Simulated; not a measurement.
**Li2ZrN2 (model structure) sheet: optical absorption**

Aim: how much light one layer of Li2ZrN2 (model structure) absorbs, and at which energies. The structure is a model built here, which may or may not match a known phase.

Main program and level: unnamed code; DFT, PBE, plane-wave PAW, default files, scalar-relativistic, independent-particle optical response without local fields.

### 1. Set-up

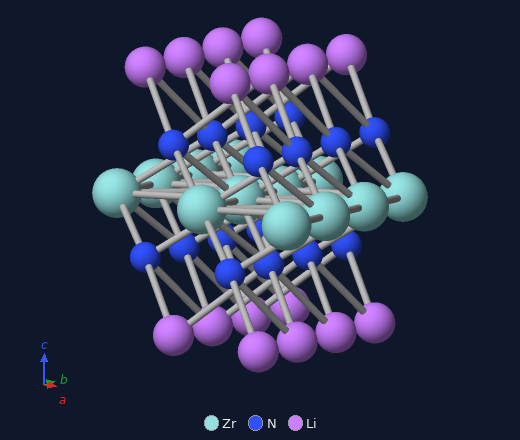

Start, viewed from the side, with the c axis up; zirconium light teal, nitrogen blue, lithium purple. 2×3×1 cells are drawn. Some periodic images of atoms are drawn too.

The cell holds 5 atoms: 1 Zr, 2 N and 2 Li. Its edges and angles: a = 5.202 Å, b = 3.003 Å, c = 33.125 Å, α = 90.0°, β = 90.0°, γ = 150.0°. All Na replaced by Li in a single layer of Na2ZrN2. Vacuum lies along c. The height across the vacuum is the one that the program set for its solve, not the one typed.

As a file:

```
Zr N Li
1.0
     5.20213    0.00000    0.00000
    -2.60107    1.50173    0.00000
     0.00000    0.00000   33.12481
Zr N Li
1 2 2
Direct
  0.00000 0.00000 0.32018
  0.66667 0.00000 0.35170
  0.33333 0.00000 0.28865
  0.33333 0.00000 0.39055
  0.66667 0.00000 0.24980
```

### 2. Relaxation

The structure was built or cut out here, so it is relaxed before any spectrum is computed.

This step: DFT, PBE, plane-wave PAW, default files, scalar-relativistic, relaxation.

input.yaml reads:

```yaml
crystal:
  lattice:
    - [5.20213125, 0.0, 0.0]
    - [-2.60106563, 1.50172594, 0.0]
    - [0.0, 0.0, 21.21167736]
  atoms:
    - { symbol: Zr, position: [0.0, 0.0, 0.5] }
    - { symbol: "N", position: [0.66666667, 0.0, 0.54923224] }
    - { symbol: "N", position: [0.33333333, 0.0, 0.45076776] }
    - { symbol: Li, position: [0.33333333, 0.0, 0.60990181] }
    - { symbol: Li, position: [0.66666667, 0.0, 0.39009819] }
  periodic: [true, true, false]
kpoints:
  mp_grid: { grid: [17, 17, 1] }
scf:
  occupations: { method: fermi_dirac, width: 0.05 }
hamiltonian:
  xc: pbe
  pseudopotentials: { kind: paw }
output:
  forces: true
  stress: true
relax:
  f_tol: 0.02
  max_steps: 50
  cell: {}
```

Launch:

```sh
dft run input.yaml --threads 4 --pin off --max-ram 8192MiB --backend cpu --events-out ev --progress --plain --runs-dir out
```

Numbers of over 12 decimals in the logs are rounded to 6 here.

The log of the run:

```text
Warning: crystal.periodic: the lattice vector that does not repeat stood 0.000° off the slab's normal, 21.212 Å along it as the deck builds it. The run solves the slab on a vector along the normal, 33.125 Å long, with every atom where it was (on the deck's vector they left 16.55 Å outside them, and the widest stretch free of ions among them is 1.29 Å). A fractional position that the run reports is one of the run's ce [...]
crystal.periodic: the lattice vector that does not repeat stood 0.000° off the slab's normal, 21.212 Å along it as the deck builds it. The run solves the slab on a vector along the normal, 33.125 Å long, with every atom where it was (on the deck's vector they left 16.55 Å outside them, and the widest stretch free of ions among them is 1.29 Å). A fractional position that the run reports is one of the run's cell, which [...]
Engine: dft, x86_64-unknown-linux-gnu
Pseudopotentials: kind: paw
Pseudopotential: Zr, paw, valence charge 12, recommended cutoff 420 eV (normal), Zr.paw
Pseudopotential: N, paw, valence charge 5, recommended cutoff 420 eV (normal), N.paw
Pseudopotential: Li, paw, valence charge 3, recommended cutoff 420 eV (normal), Li.paw
Functional definition: PBE
  parameter kappa = 0.804
  parameter beta = 0.066725
  exchange = pbe_x(kappa = kappa, mu = beta*pi^2/3)
  correlation = pbe_c(beta = beta)
Crystal: 5 atoms, lattice volume = 258.777 Å³
Basis set: ecut = 420 eV, 4875 PW (Γ), exchange–correlation on 72×48×450 points (8 copies of the dense FFT grid, shifted against one another)
Bands: 19, of which v1, the nominal top of the filled ones, is band 14 counted from 1 (13 counted from 0)
Symmetry: 12 space group operations
Space group: P-3m1 (ITA 164), of the structure as read, at distance tolerance 6.4e-5 Å
k-points: 33 of 289
Non-local potential: Zr, projectors of the file, l = 0: 3, l = 1: 2, l = 2: 2, l = 3: 2
Non-local potential: N, projectors of the file, l = 0: 2, l = 1: 2, l = 2: 1
Non-local potential: Li, projectors of the file, l = 0: 3, l = 1: 2, l = 2: 1
PAW form: soft (Blöchl's): semilocal exchange-correlation on the pseudo side does not see the compensation charge
PAW one-centre angular grid: Zr, 590 points (default); XC on 64 Gauss nodes
PAW one-centre angular grid: N, 110 points (default); XC on 64 Gauss nodes
PAW one-centre angular grid: Li, 110 points (default); XC on 64 Gauss nodes
Initial density: superposition of atomic densities (neutral atoms: chi_scale 0, normalization atom), corrected by the library's trained network
Initial wavefunctions: pseudopotential atomic-orbital guess
Functional: x = pbe(κ = 0.804, μ = 0.219515), c = pbe(β = 0.066725)
SCF iter   1: F=—  HF=-5363.780378 eV  |F-HF|=—  |Δ(HF+E_count)|=         —  Δρ=2.41e-3  dr2=6.94e-2  ethr=1.77e-3  ⟨swp⟩=13.5  Hψ=5467  notcnv=0
preconditioner: auto → LDOS  [metal: Δε(μ)=0.106 eV  Ē_g=8.717 eV  σ=0.050 eV  W_gap=0.45  n_scr=18 (ndim 8)  ℏωp=9.2 eV  f_vac=0.727  D(μ)=0.83/eV (n_scr^D=8)  β→1.0]
SCF iter   2: F=—  HF=-5363.783532 eV  |F-HF|=—  |Δ(HF+E_count)|=   3.15e-3  Δρ=2.07e-3  dr2=6.11e-2  ethr=2.48e-4  ⟨swp⟩=4.4  Hψ=1847  notcnv=0  defer=22
SCF iter   3: F=—  HF=-5363.773064 eV  |F-HF|=—  |Δ(HF+E_count)|=   1.05e-2  Δρ=3.49e-4  dr2=1.57e-3  ethr=2.18e-4  ⟨swp⟩=2.7  Hψ=1030  notcnv=0  defer=22
SCF iter   4: F=—  HF=-5363.773447 eV  |F-HF|=—  |Δ(HF+E_count)|=   3.83e-4  Δρ=2.89e-4  dr2=3.10e-4  ethr=5.59e-6  ⟨swp⟩=2.7  Hψ=1171  notcnv=0  defer=22
SCF iter   5: F=—  HF=-5363.773399 eV  |F-HF|=—  |Δ(HF+E_count)|=   4.81e-5  Δρ=6.66e-5  dr2=4.90e-5  ethr=1.11e-6  ⟨swp⟩=3.5  Hψ=1367  notcnv=0  defer=22
SCF iter   6: F=—  HF=-5363.773410 eV  |F-HF|=—  |Δ(HF+E_count)|=   1.11e-5  Δρ=6.02e-5  dr2=1.25e-5  ethr=1.75e-7  ⟨swp⟩=2.9  Hψ=1196  notcnv=0  defer=22
SCF iter   7: F=—  HF=-5363.773409 eV  |F-HF|=—  |Δ(HF+E_count)|=   1.12e-6  Δρ=1.97e-5  dr2=1.56e-6  ethr=4.45e-8  ⟨swp⟩=3.2  Hψ=1120  notcnv=0  defer=22
SCF iter   8: F=—  HF=-5363.773410 eV  |F-HF|=—  |Δ(HF+E_count)|=   8.74e-7  Δρ=1.14e-5  dr2=3.33e-7  ethr=5.56e-9  ⟨swp⟩=2.9  Hψ=1251  notcnv=0  defer=22
SCF iter   9: F=-5363.773410 eV  HF=-5363.773410 eV  |F-HF|=4.55e-9  |Δ(HF+E_count)|=   5.40e-8  Δρ=2.75e-6  dr2=1.49e-8  ethr=3.57e-10  ⟨swp⟩=7.0  Hψ=2773  notcnv=0
SCF 1 converged in 9 iterations: F = -5363.773410 eV  dr2 = 1.49e-8
  greatest PAW one-centre occupation: 1.000 electrons in one spin orbital (limit 2), on the Li atom at site 4 (counted from 0), in its partial waves of l = 0
relax step   1: F+E_penalty+E_count = -5363.77341019 eV  Δ(F+E_penalty+E_count) = +0.000e0 eV  max|allowed force component| = 6.199e0 eV/Å  Δτ_max = 0.0000 Å  P = +37.560 N/m  Ω = 258.777 Å³  fix = [c, alpha, beta]  reactions: c +0.000 N/m  (9 SCF iters, dr2 threshold 1.00e-7 eV, accepted)
Crystal: 5 atoms, lattice volume = 284.590 Å³
Basis set: ecut = 420 eV, 5511 PW (Γ), exchange–correlation on 72×48×450 points (8 copies of the dense FFT grid, shifted against one another)
Initial density: handed on by an earlier stage of this run
Initial wavefunctions: those handed on with the density
SCF iter   1: F=—  HF=-5366.518144 eV  |F-HF|=—  |Δ(HF+E_count)|=         —  Δρ=1.40e-2  dr2=2.31e0  ethr=3.10e-3  ⟨swp⟩=10.8  Hψ=3974  notcnv=0
preconditioner: auto → LDOS  [metal: Δε(μ)=0.047 eV  Ē_g=7.929 eV  σ=0.050 eV  W_gap=0.23  n_scr=18 (ndim 8)  ℏωp=8.8 eV  f_vac=0.752  D(μ)=0.94/eV (n_scr^D=8)  β→1.0]
SCF iter   2: F=—  HF=-5366.695175 eV  |F-HF|=—  |Δ(HF+E_count)|=   1.77e-1  Δρ=1.41e-2  dr2=2.72e0  ethr=3.10e-3  ⟨swp⟩=4.8  Hψ=1928  notcnv=0  defer=22
preconditioner: auto → Resta (q_TF=auto, 1.854 Å⁻¹)  ε∞=2.0  [insulator: Δε(μ)=0.779 eV  Ē_g=8.640 eV  σ=0.050 eV  W_gap=1.00  n_scr=18 (ndim 8)  ℏωp=8.8 eV  f_vac=0.773  D(μ)=0.00/eV (n_scr^D=0)  ε∞_Penn≈2.0  vacuum switching on, ρ_ref=5.4e-3 e/Å³  β→0.5]
SCF iter   3: F=—  HF=-5366.118336 eV  |F-HF|=—  |Δ(HF+E_count)|=   5.77e-1  Δρ=4.70e-3  dr2=2.09e-1  ethr=3.10e-3  ⟨swp⟩=3.8  Hψ=1709  notcnv=0  defer=20
SCF iter   4: F=—  HF=-5366.089339 eV  |F-HF|=—  |Δ(HF+E_count)|=   2.90e-2  Δρ=1.78e-3  dr2=2.89e-2  ethr=7.46e-4  ⟨swp⟩=3.1  Hψ=1234  notcnv=0  defer=21
SCF iter   5: F=—  HF=-5366.093794 eV  |F-HF|=—  |Δ(HF+E_count)|=   4.45e-3  Δρ=1.59e-3  dr2=6.43e-2  ethr=1.03e-4  ⟨swp⟩=5.4  Hψ=1707  notcnv=0  defer=22
SCF iter   6: F=—  HF=-5366.088471 eV  |F-HF|=—  |Δ(HF+E_count)|=   5.32e-3  Δρ=9.95e-4  dr2=2.02e-2  ethr=1.03e-4  ⟨swp⟩=2.5  Hψ=829  notcnv=0  defer=21
SCF iter   7: F=—  HF=-5366.086277 eV  |F-HF|=—  |Δ(HF+E_count)|=   2.19e-3  Δρ=3.60e-4  dr2=2.15e-3  ethr=7.21e-5  ⟨swp⟩=2.6  Hψ=802  notcnv=0  defer=21
[...]
SCF iter   4: F=—  HF=-5366.336884 eV  |F-HF|=—  |Δ(HF+E_count)|=   1.15e-4  Δρ=1.67e-4  dr2=1.30e-4  ethr=9.75e-6  ⟨swp⟩=2.8  Hψ=1158  notcnv=0  defer=8
SCF iter   5: F=—  HF=-5366.336979 eV  |F-HF|=—  |Δ(HF+E_count)|=   9.54e-5  Δρ=5.00e-5  dr2=7.36e-6  ethr=4.66e-7  ⟨swp⟩=2.7  Hψ=1140  notcnv=0  defer=10
SCF iter   6: F=—  HF=-5366.336987 eV  |F-HF|=—  |Δ(HF+E_count)|=   8.27e-6  Δρ=1.43e-5  dr2=2.28e-6  ethr=2.63e-8  ⟨swp⟩=3.5  Hψ=1245  notcnv=0  defer=10
SCF iter   7: F=-5366.336987 eV  HF=-5366.336987 eV  |F-HF|=5.32e-8  |Δ(HF+E_count)|=   1.28e-7  Δρ=5.19e-6  dr2=6.29e-8  ethr=1.79e-9  ⟨swp⟩=4.8  Hψ=2959  notcnv=0
SCF 3 converged in 7 iterations: F = -5366.336987 eV  dr2 = 6.29e-8
relax step   3: F+E_penalty+E_count = -5366.33698739 eV  Δ(F+E_penalty+E_count) = -2.509e-1 eV  max|allowed force component| = 4.606e-1 eV/Å  Δτ_max = 0.1961 Å  P = +2.103 N/m  Ω = 298.614 Å³  energy of the carried Pulay correction = -1.913e-2 eV  fix = [c, alpha, beta]  reactions: c +0.000 N/m  (7 SCF iters, dr2 threshold 5.00e-7 eV, accepted)
[...]
relax step   4: F+E_penalty+E_count = -5366.36676598 eV  Δ(F+E_penalty+E_count) = -2.978e-2 eV  max|allowed force component| = 6.517e-2 eV/Å  Δτ_max = 0.0485 Å  P = +1.240 N/m  Ω = 297.759 Å³  energy of the carried Pulay correction = -1.874e-2 eV  fix = [c, alpha, beta]  reactions: c +0.000 N/m  (7 SCF iters, dr2 threshold 5.00e-7 eV, accepted)
[...]
relax step   5: F+E_penalty+E_count = -5366.36885204 eV  Δ(F+E_penalty+E_count) = -2.086e-3 eV  max|allowed force component| = 3.915e-2 eV/Å  Δτ_max = 0.0104 Å  P = -0.020 N/m  Ω = 300.368 Å³  energy of the carried Pulay correction = -1.991e-2 eV  fix = [c, alpha, beta]  reactions: c -0.000 N/m  (5 SCF iters, dr2 threshold 5.00e-7 eV, accepted)
[...]
relax step   6: F+E_penalty+E_count = -5366.36900782 eV  Δ(F+E_penalty+E_count) = -1.558e-4 eV  max|allowed force component| = 1.343e-2 eV/Å  Δτ_max = 0.0032 Å  P = -0.033 N/m  Ω = 300.314 Å³  energy of the carried Pulay correction = -1.988e-2 eV  fix = [c, alpha, beta]  reactions: c -0.000 N/m  (5 SCF iters, dr2 threshold 9.58e-8 eV, accepted)
[...]
relax step   7: F+E_penalty+E_count = -5366.41189306 eV  Δ(F+E_penalty+E_count) = -4.289e-2 eV  max|allowed force component| = 1.763e-2 eV/Å  Δτ_max = 0.0000 Å  P = +0.665 N/m  Ω = 300.314 Å³  fix = [c, alpha, beta]  reactions: c +0.000 N/m  stress off target by 6.65e-1 N/m on what of the cell is left free  SCF on the basis re-selected at this cell (its energy is not comparable with the rows above)  (8 SCF iters)
[...]
relax step   8: F+E_penalty+E_count = -5366.41243028 eV  Δ(F+E_penalty+E_count) = -5.372e-4 eV  max|allowed force component| = 1.578e-3 eV/Å  Δτ_max = 0.0036 Å  P = +0.052 N/m  Ω = 301.929 Å³  energy of the carried Pulay correction = -6.084e-4 eV  fix = [c, alpha, beta]  reactions: c +0.000 N/m  (5 SCF iters, dr2 threshold 5.00e-7 eV, accepted)
[...]
relax step   9: F+E_penalty+E_count = -5366.41238299 eV  Δ(F+E_penalty+E_count) = +4.729e-5 eV  max|allowed force component| = 4.861e-4 eV/Å  Δτ_max = 0.0004 Å  P = +0.001 N/m  Ω = 302.072 Å³  energy of the carried Pulay correction = -6.635e-4 eV  fix = [c, alpha, beta]  reactions: c +0.000 N/m  (5 SCF iters, dr2 threshold 3.11e-9 eV, accepted)
iter 1 solved again at ethr=4.17e-7 eV; its pass at ethr=3.10e-3 eV (dr2=1.17e-4 eV) is discarded
SCF iter   1: F=—  HF=-5366.412918 eV  |F-HF|=—  |Δ(HF+E_count)|=         —  Δρ=1.58e-5  dr2=7.69e-8  ethr=4.17e-7  ⟨swp⟩=5.0  Hψ=6889  notcnv=0
eigensolver tolerance schedule: the retry pair's looser diagonalisation over-reported the residual by 1517.48 of it (diagonalisation noise at 0.26 of the residual, at the tolerance the schedule requests for it); recorded, not acted on — ethr = c·dr2/N_el stays at c = 1.0e-1
preconditioner: auto → Resta (q_TF=auto, 1.835 Å⁻¹)  ε∞=2.0  [insulator: Δε(μ)=0.924 eV  Ē_g=8.355 eV  σ=0.050 eV  W_gap=1.00  n_scr=18 (ndim 8)  ℏωp=8.5 eV  f_vac=0.781  D(μ)=0.00/eV (n_scr^D=0)  ε∞_Penn≈2.0  vacuum switching on, ρ_ref=5.1e-3 e/Å³]
SCF iter   2: F=—  HF=-5366.412986 eV  |F-HF|=—  |Δ(HF+E_count)|=   6.88e-5  Δρ=7.92e-6  dr2=2.85e-8  ethr=2.75e-10  ⟨swp⟩=4.6  Hψ=1847  notcnv=0
SCF iter   3: F=—  HF=-5366.413024 eV  |F-HF|=—  |Δ(HF+E_count)|=   3.77e-5  Δρ=3.81e-6  dr2=8.79e-9  ethr=1.02e-10  ⟨swp⟩=2.8  Hψ=987  notcnv=0
SCF iter   4: F=—  HF=-5366.413040 eV  |F-HF|=—  |Δ(HF+E_count)|=   1.63e-5  Δρ=5.22e-7  dr2=5.93e-10  ethr=3.14e-11  ⟨swp⟩=3.7  Hψ=1291  notcnv=0
SCF iter   5: F=—  HF=-5366.413041 eV  |F-HF|=—  |Δ(HF+E_count)|=   3.26e-7  Δρ=1.21e-7  dr2=5.30e-11  ethr=2.12e-12  ⟨swp⟩=3.2  Hψ=1252  notcnv=0
SCF iter   6: F=-5366.413041 eV  HF=-5366.413041 eV  |F-HF|=1.14e-8  |Δ(HF+E_count)|=   1.87e-9  Δρ=6.06e-8  dr2=6.13e-12  ethr=1.00e-12  ⟨swp⟩=8.8  Hψ=3453  notcnv=0
SCF 10 converged in 6 iterations: F = -5366.413041 eV  dr2 = 6.13e-12
relax step  10: F+E_penalty+E_count = -5366.41304080 eV  Δ(F+E_penalty+E_count) = -6.578e-4 eV  max|allowed force component| = 4.301e-4 eV/Å  Δτ_max = 0.0000 Å  P = +0.004 N/m  Ω = 302.072 Å³  fix = [c, alpha, beta]  reactions: c +0.000 N/m  stress off target by 4.25e-3 N/m on what of the cell is left free  SCF on the basis re-selected at this cell (its energy is not comparable with the rows above)  (6 SCF iters)
basis re-selected at this cell: Δ(F+E_penalty+E_count) = -6.578e-4 eV, ΔP = +0.003 N/m vs the last step (what re-selecting the basis moved, of the pressure what is left beyond the Pulay correction that the steps carried, after the strain that the cell walked since its last selection, with what the two solves' SCF thresholds leave and, on support functions, any second-order correction that the steps lacked; it is no m [...]
SCF converged after 6 iterations
Free energy (F): -5366.413041 eV
Harris-Foulkes:  -5366.413041 eV  (|F-HF|=1.14e-8)
Internal energy: -5366.413039 eV  (E = F + TS)
E sigma→0 (E₀):  -5366.413040 eV
Entropy (-TS):   -0.000002 eV (-0.000 meV/atom)
Fermi energy:    -1.817502 eV
--- Per-component energies (eV) ---
  E_band       = -570.216214
  E_kinetic    = 641.139588
  E_local      = -54092.247367  (includes V_loc(G=0)·N_el)
  E_nonlocal   = 101.183977
  E_hartree    = 26648.465674
  E_xc         = -306.465753
  E_vxc        = -375.457126  (∫ρ·V_xc dr)
  E_paw        = -3248.898272  (= ΣΔE_a)
  E_vpaw       = -141.767200  (= ΣTr[D̂ρ^β])
  E_aug_tail   = 0.000270  (compensation charges beyond the density's cutoff)
  E_ewald      = 24890.408844
  E_smearing   = -0.000002  (= −TS)
  E_closure    = 0.000000  (closes the sum)
  Σ components = -5366.413041   (vs F -5366.413041, Δ=0.00e0)
--- Forces (eV/Å), atoms counted from 1 ---
  atom   1  Zr     0.00000000     0.00000000     0.00000000
  atom   2  N     -0.00000000     0.00000000     0.00043010
  atom   3  N     -0.00000000    -0.00000000    -0.00043010
  atom   4  Li     0.00000000     0.00000000    -0.00002746
  atom   5  Li    -0.00000000    -0.00000000     0.00002746
  max |Σ_I F_I| component: 1.39e-17 eV/Å
--- 2D stress c σ (N/m, compression-positive) ---
        0.004249       0.000000       0.000000
       -0.000000       0.004249       0.000000
        0.000000       0.000000       0.000000
  P = ½ c Tr σ = 0.0042 N/m
--- Relaxed structure (8 steps of the walk, 8 accepted, 2 SCFs on fresh bases) ---
  F+E_penalty+E_count = -5366.41304080 eV   max|allowed force component| = 4.301e-4 eV/Å   (the final SCF, on the basis selected at the relaxed cell)
  cell:  # Å, volume = 302.0720 Å³
    - [5.620486, 9.356710135242033e-9, 0]
    - [-2.810243, 1.622494, 0]
    - [0, 0, 33.124807]
  atoms:
    - { symbol: Zr, position: [0, 0, 0.320178] }
    - { symbol: N, position: [0.666667, -4.575265835386967e-18, 0.357309] }
    - { symbol: N, position: [0.333333, 4.575264594616048e-18, 0.283047] }
    - { symbol: Li, position: [0.333333, 5.88600010401655e-18, 0.383344] }
    - { symbol: Li, position: [0.666667, -5.886002999148694e-18, 0.257012] }
```

The job ended after 23 s (4 threads of Intel Xeon Platinum 8375C at 2.90GHz (Ice Lake), shared host; peak memory 0.97 GiB).

With the open boundary the program solves in a cell lengthened to 33.1 Å along the normal; volumes below are of that cell.

The steps of the relaxation:

| step | energy less that of the first step (eV) | largest force component (eV/Å) | volume (Å³) |
| --- | --- | --- | --- |
| 1 | 0.0000 | 6.1994 | 258.78 |
| 2 | -2.3127 | 1.4517 | 284.59 |
| 3 | -2.5636 | 0.4606 | 298.61 |
| 4 | -2.5934 | 0.0652 | 297.76 |
| 5 | -2.5954 | 0.0391 | 300.37 |
| 6 | -2.5956 | 0.0134 | 300.31 |
| 7* | -2.6385 | 0.0176 | 300.31 |
| 8 | -2.6390 | 0.0016 | 301.93 |
| 9 | -2.6390 | 0.0005 | 302.07 |
| 10* | -2.6396 | 0.0004 | 302.07 |

Relaxation steps marked * repeat the geometry before them on a plane-wave basis chosen anew for their cell, so energy and pressure can jump there.

The run keeps the 12 symmetry operations that it works with, so distortions that break them were not tested.

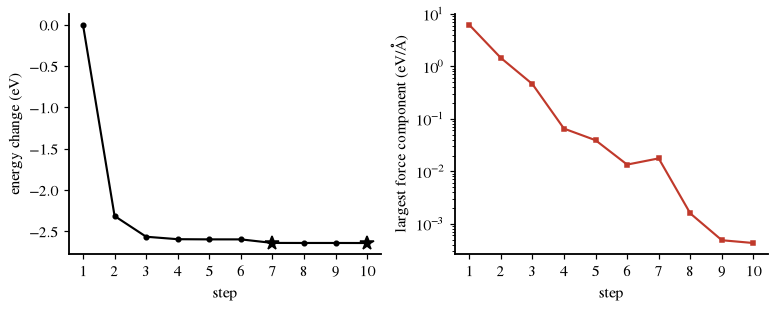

Energy and largest force along the relaxation. Stars mark steps on a basis chosen anew.

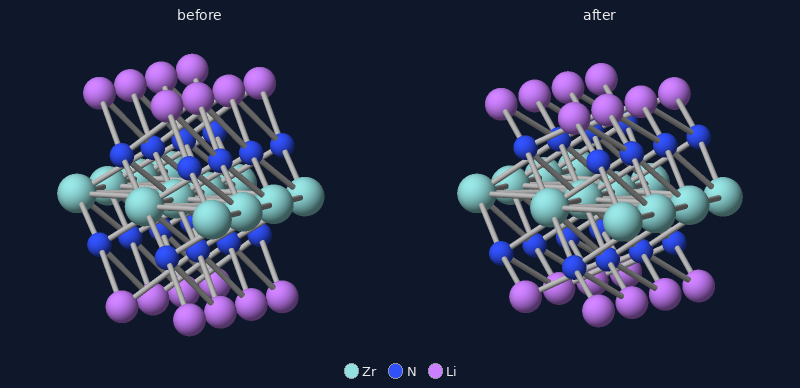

The structure before and after the relaxation, drawn at the same scale.

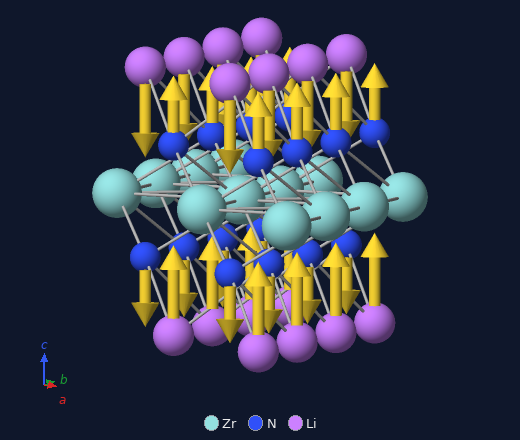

Displacements in the relaxation, exaggerated, measured against the changing cell; the longest in the cell stands for 0.24 Å. 2×3×1 cells are drawn. Some periodic images of atoms are drawn too.

| cell as run | before | after | change |
| --- | --- | --- | --- |
| a (Å) | 5.202 | 5.620 | +8.0 % |
| b (Å) | 3.003 | 3.245 | +8.0 % |

The atoms that moved most (Å, along periodic axes as changes of fractional coordinates times the final cell, across vacuum about the mean position):

| atom | dx | dy | dz | length |
| --- | --- | --- | --- | --- |
| Li5 | 0.000 | 0.000 | 0.239 | 0.239 |
| Li4 | 0.000 | 0.000 | -0.239 | 0.239 |
| N2 | 0.000 | 0.000 | 0.186 | 0.186 |
| N3 | 0.000 | 0.000 | -0.186 | 0.186 |

Final coordinates:

```xyz
5
Lattice="5.6205 0.0000 0.0000 -2.8102 1.6225 0.0000 0.0000 0.0000 33.1248" Properties=species:S:1:pos:R:3
Zr    0.0000    0.0000   10.6058
N     3.7470    0.0000   11.8358
N     1.8735    0.0000    9.3759
Li    1.8735    0.0000   12.6982
Li    3.7470    0.0000    8.5135
```

The relaxation ends with a largest force component of 4.3e-4 eV/Å.

(Continued in part 2 of 2.)

[Logs are printed without paths, hosts, clocks, repeated set-up lines and the standing remarks that a program may print on its own settings, such as how far it seeks lower states.]

[Hosts, paths, dates, database ids (printed as entryN), source tags and the programs' standing remarks are cut or masked in the printed files.]
